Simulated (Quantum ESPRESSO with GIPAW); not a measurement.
# Parts of the ³⁹K shielding in K₂SO₃

K₂SO₃ in the trigonal space group P3̄m1. Shieldings were computed by the GIPAW method with PBE in Quantum ESPRESSO, with the atoms as given. The method adds up four parts: the currents of the core electrons, of the valence electrons as smooth waves, and two corrections for what these waves miss close to the nucleus, one diamagnetic and one paramagnetic.

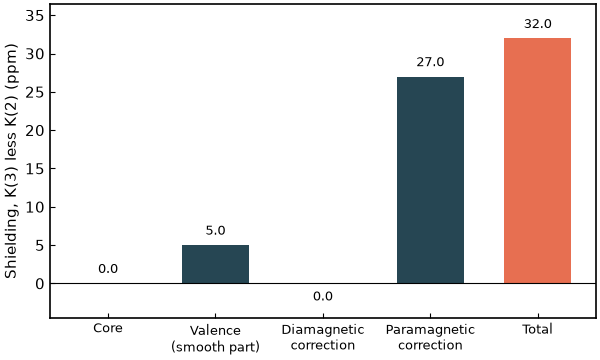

| site | neighbours | core | valence | diamagnetic corr. | paramagnetic corr. | shielding (ppm) |
| --- | --- | --- | --- | --- | --- | --- |
| K(2) | six O at 2.65 Å | 1193.4 | 118.7 | −4.1 | −134.2 | 1173.8 |
| K(1) | six O at 2.81 Å | 1193.4 | 120.1 | −4.1 | −129.9 | 1179.5 |
| K(3) | nine O at 3.06 to 3.24 Å | 1193.4 | 123.7 | −4.1 | −107.3 | 1205.7 |

K(3) is shielded by 32.0 ppm more than K(2). Most of this, 27.0 ppm, comes from the paramagnetic correction. The core, though it shields strongly, is taken from the free atom and drops out of the difference. The paramagnetic part depends on how easily the field mixes filled with empty states around the atom, which is where neighbours and bonds tell. Whether K₂SO₃ takes this structure at room conditions isn't tested here.

Wall times in the study that this comes from, which may hold more runs than are used here (PBE, K2SO3, 12 atoms, k-mesh 3×3×2, cutoff 55 Ry), all on 4 MPI ranks of Arm Neoverse V1, shared host:

| program | run | wall time |
| --- | --- | --- |
| Quantum ESPRESSO's pw.x | SCF | 2.2 min |
| Quantum ESPRESSO's gipaw.x | NMR shieldings | 13 min |

Each time is that of one step. Some steps read the files of earlier runs, which need not all be listed here.

[This study's Quantum ESPRESSO runs used a patched development version (8.0dev).]
